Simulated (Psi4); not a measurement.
**NClO (nitrosyl chloride): a chain of runs**

We compute a structure relaxation (CAM-B3LYP/6-311G**), then vibrational wavenumbers of NClO (nitrosyl chloride). 

The results are computed with Psi4 1.11.

**The experiment to reproduce.**

NIST CCCBDB quotes, for the gas: dipole moment 1.9 D.

How close the calculation comes is told below.

### 1 The system as given

NClO: 3 atoms, total charge 0, spin state singlet. As SMILES, `O=NCl`. The shape is that of a GFN2-xTB optimisation. The run starts from this shape.

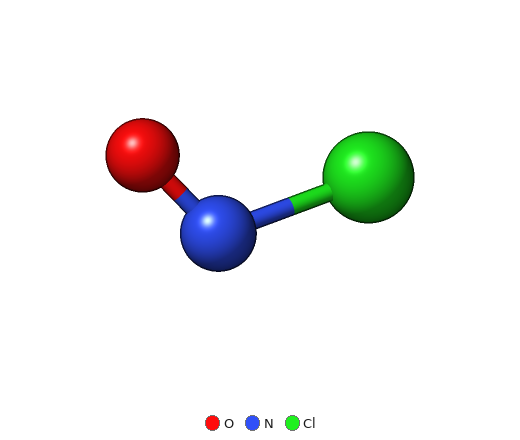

Viewed from a chosen angle; oxygen red, nitrogen blue, chlorine green.

### 2 A geometry optimisation at CAM-B3LYP/6-311G(d,p) (density fitting) (run 1)

Input file clno.inp:

```
memory 1600 MB

molecule molecule1 {
  0 1
  O
  N 1 R2
  Cl 2 R3 1 A3

  R2 = 1.163406
  R3 = 1.79342
  A3 = 115.62864
}

set {
  basis 6-311G**
  geom_maxiter 60
}

e = optimize("cam-b3lyp")
```

On the command line:

```bash
$ psi4 -i clno.inp -o clno.out -n 1
```

clno.out:

```text
[...]
  Running in cs symmetry.
[...]
  Nuclear repulsion =   89.088558337836673
[...]
  Multiplicity = 1
[...]
  Nalpha       = 16
  Nbeta        = 16
[...]
    Number of basis functions: 62
[...]
   @DF-RKS iter   1:  -590.04069506834162   -3.25755e-01   8.09987e-03 DIIS/ADIIS
[...]
   @DF-RKS iter   8:  -590.09814517756649   -4.32010e-12   8.24422e-09 DIIS
[...]
    Orbital Energies [Eh]
    ---------------------
    Doubly Occupied:
       1Ap  -101.612694     2Ap   -19.390862     3Ap   -14.637390
       4Ap    -9.527674     5Ap    -7.292321     1App   -7.284861
       6Ap    -7.283414     7Ap    -1.422867     8Ap    -0.910020
       9Ap    -0.793859    10Ap    -0.660485     2App   -0.658020
      11Ap    -0.631439     3App   -0.383339    12Ap    -0.379984
      13Ap    -0.367229
[...]
  @DF-RKS Final Energy:  -590.09814517756649
   => Energetics <=
    Nuclear Repulsion Energy =             84.8987041019177724
    One-Electron Energy =                -980.7514917859131174
    Two-Electron Energy =                 338.7215424420045906
    DFT Exchange-Correlation Energy =     -32.9668999355758245
    Empirical Dispersion Energy =           0.0000000000000000
    VV10 Nonlocal Energy =                  0.0000000000000000
    Total Energy =                       -590.0981451775664937
[...]
 Multipole Moments:
 ------------------------------------------------------------------------------------
     Multipole            Electronic (a.u.)      Nuclear  (a.u.)        Total (a.u.)
 ------------------------------------------------------------------------------------
 L = 1.  Multiply by 2.5417464519 to convert [e a0] to [Debye]
 Dipole X            :         -0.0053098           -0.7791343           -0.7844441
 Dipole Y            :         -0.0346347            0.5959455            0.5613108
 Dipole Z            :          0.0000000            0.0000000            0.0000000
 Magnitude           :                                                    0.9645840
[...]
  -Total Gradient:
     Atom            X                  Y                   Z
    ------   -----------------  -----------------  -----------------
       1       -0.000041180582    -0.000144809784     0.000000000000
       2        0.000071924226     0.000084106274     0.000000000000
       3       -0.000069074183     0.000043070379     0.000000000000
[...]
    Final optimized geometry and variables:
    Molecular point group: cs
    Full point group: Cs
    Geometry (in Angstrom), charge = 0, multiplicity = 1:
    O
    N             1          R2
    CL            2          R3      1          A3
    A3        =  113.4662477885
    R2        =    1.1218713588
    R3        =    2.0045949926
    Psi4 run time: 0:00:14.35
[...]
```

The script printed:

```text
Optimizer: Optimization complete!
```

It took 16 s on 1 thread of Intel Xeon Platinum 8375C at 2.90GHz (Ice Lake), shared host; peak memory 0.34 GiB.

The path in brief:

```
step  energy from the first frame kept (eV)  largest force (eV/Å)
   0                                 0.0000                2.8776
   1                                -0.1092                1.8871
   2                                -0.1996                0.4105
   3                                -0.2032                0.1337
   4                                -0.2035                0.0193
   5                                -0.2035                0.0077
```

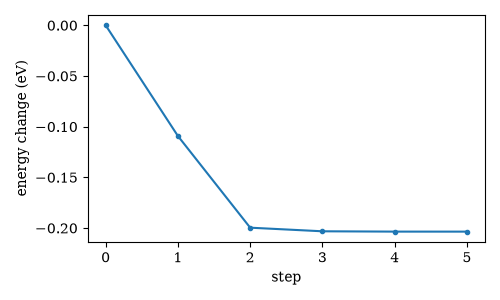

Energy along the run.

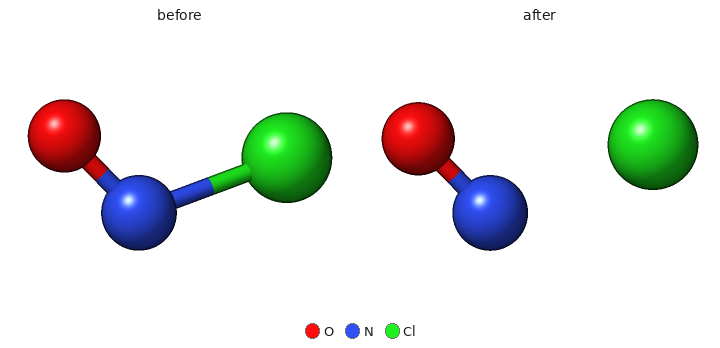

Before and after, at one scale.

After the run. Bond lengths: O1–N2 1.122 Å, N2–Cl3 2.005 Å. Angles: O1–N2–Cl3 113.5°.

### 3 The harmonic vibrations at CAM-B3LYP/6-311G(d,p) (density fitting) (run 2)

Input file clno.in:

```
memory 1600 MB

molecule m {
  0 1
  O      1.004782    -0.446358     0.504846
  N      0.050521    -0.663663    -0.043570
  Cl    -1.023462     0.977433    -0.458016
}

set {
  basis 6-311G**
  reference rks
  t 298.15
  rotational_symmetry_number 1
}

frequencies('cam-b3lyp')
```

On the command line:

```bash
$ psi4 -i clno.in -o clno.out -n 1
```

clno.out, cut to the lines that bear on the results:

```text
[...]
  Running in cs symmetry.
[...]
  Nuclear repulsion =   84.898701743006626
[...]
  Multiplicity = 1
[...]
  Nalpha       = 16
  Nbeta        = 16
[...]
    Number of basis functions: 62
[...]
   @DF-RKS iter   1:  -590.03058522225854   -3.99763e-01   8.13839e-03 ADIIS/DIIS
[...]
  Running in c1 symmetry.
[...]
   @DF-RKS iter  12:  -590.09814517780887   -2.50111e-12   5.82575e-09 DIIS
[...]
    Orbital Energies [Eh]
    ---------------------
    Doubly Occupied:
       1A   -101.612695     2A    -19.390862     3A    -14.637390
       4A     -9.527674     5A     -7.292321     6A     -7.284861
       7A     -7.283414     8A     -1.422867     9A     -0.910020
      10A     -0.793859    11A     -0.660485    12A     -0.658020
      13A     -0.631439    14A     -0.383339    15A     -0.379984
      16A     -0.367229
[...]
  @DF-RKS Final Energy:  -590.09814517780887
   => Energetics <=
    Nuclear Repulsion Energy =             84.8986951505825118
    One-Electron Energy =                -980.7514740419469490
    Two-Electron Energy =                 338.7215331999036607
    DFT Exchange-Correlation Energy =     -32.9668994863481544
    Empirical Dispersion Energy =           0.0000000000000000
    VV10 Nonlocal Energy =                  0.0000000000000000
    Total Energy =                       -590.0981451778088740
[...]
 Multipole Moments:
[...]
  -Total Gradient:
     Atom            X                  Y                   Z
    ------   -----------------  -----------------  -----------------
       1       -0.000133452332    -0.000068358232    -0.000000104995
       2        0.000067917115     0.000086596223     0.000000093676
       3        0.000055696759    -0.000059266736    -0.000000024376
[...]
  ==> Harmonic Vibrational Analysis <==
[...]
  Freq [cm^-1]                 335.7954            615.1274           1994.7873
[...]
  IR activ [km/mol]            105.5467            134.7718            743.0886
[...]
  Total E_0, Enthalpy at 0 [K]                                                         -590.09143436 [Eh]
[...]
  Total H, Enthalpy at  298.15 [K]                                                     -590.08712792 [Eh]
[...]
  Total G, Gibbs energy at  298.15 [K]                                                 -590.11678444 [Eh]
[...]
```

On the terminal:

```text
Warning: used thermodynamics relations inappropriate for low-frequency modes: ['335.7954' '615.1274']
```

Run time: 30 s. Hardware: 1 thread of Intel Xeon Platinum 8375C at 2.90GHz (Ice Lake), shared host; peak memory 0.34 GiB.

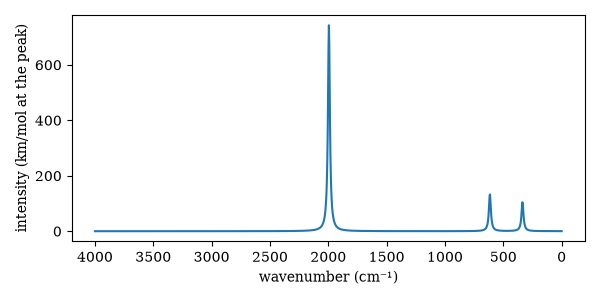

Harmonic infrared spectrum, unscaled, lines broadened by 10 cm⁻¹.

### 4 Summary of results

| quantity | value |
| --- | --- |
| run 1, CAM-B3LYP/6-311G**: total energy at the end | -590.09815 Eh |
| run 1, CAM-B3LYP/6-311G**: dipole moment | 2.45 D |
| run 1, CAM-B3LYP/6-311G**: HOMO energy | -9.99 eV |
| run 1, CAM-B3LYP/6-311G**: LUMO energy | -2.60 eV |
| run 1, CAM-B3LYP/6-311G**: HOMO–LUMO gap | 7.39 eV |
| run 2, CAM-B3LYP/6-311G**: lowest harmonic wavenumber | 336 cm⁻¹ |
| run 2, CAM-B3LYP/6-311G**: highest harmonic wavenumber | 1995 cm⁻¹ |
| run 2, CAM-B3LYP/6-311G**: zero-point energy | 17.6 kJ/mol |
| run 2, CAM-B3LYP/6-311G**: ideal-gas entropy at 298.15 K (symmetry number 1 as used) | 62.4 cal/(mol K) |

**Reading.** The optimisation (run 1, CAM-B3LYP/6-311G**) took 6 steps and changed the energy by -0.204 eV. All 3 modes (run 2, CAM-B3LYP/6-311G**) are real, so the shape is a minimum at this level. The measured dipole moment is 1.90 D (NIST CCCBDB); the computed value is 0.55 D (29 %) too high.
